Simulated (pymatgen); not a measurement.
# Powder pattern of LaCuSb₂

LaCuSb₂ (space group P4/nmm, No. 129), with a = 4.397 Å and c = 10.379 Å (computed by DFT). This is a computed pattern, not a measured one: kinematic neutron intensities for neutrons of 1.5402 Å from 5° to 65°, with the atoms at rest, nuclear scattering alone. Lines under 0.5 % of the strongest are left out.

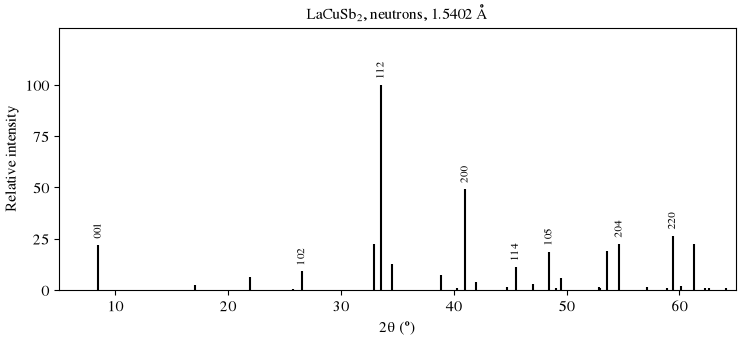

The strongest line is (112) at 2θ = 33.57°, which by Bragg's law belongs to a spacing of 2.667 Å. The next strongest, (200) at 41.01°, reaches 49 % of it. The first line, (001) at 8.51°, comes from the widest-spaced planes that reflect noticeably, 10.380 Å apart. The lines (001) and (004) are orders of reflection by the same planes, stacked along the long c axis.

The run (pymatgen, neutron powder pattern, LaCuSb2) took 1.2 s on 1 thread of Arm Neoverse V2, shared host.
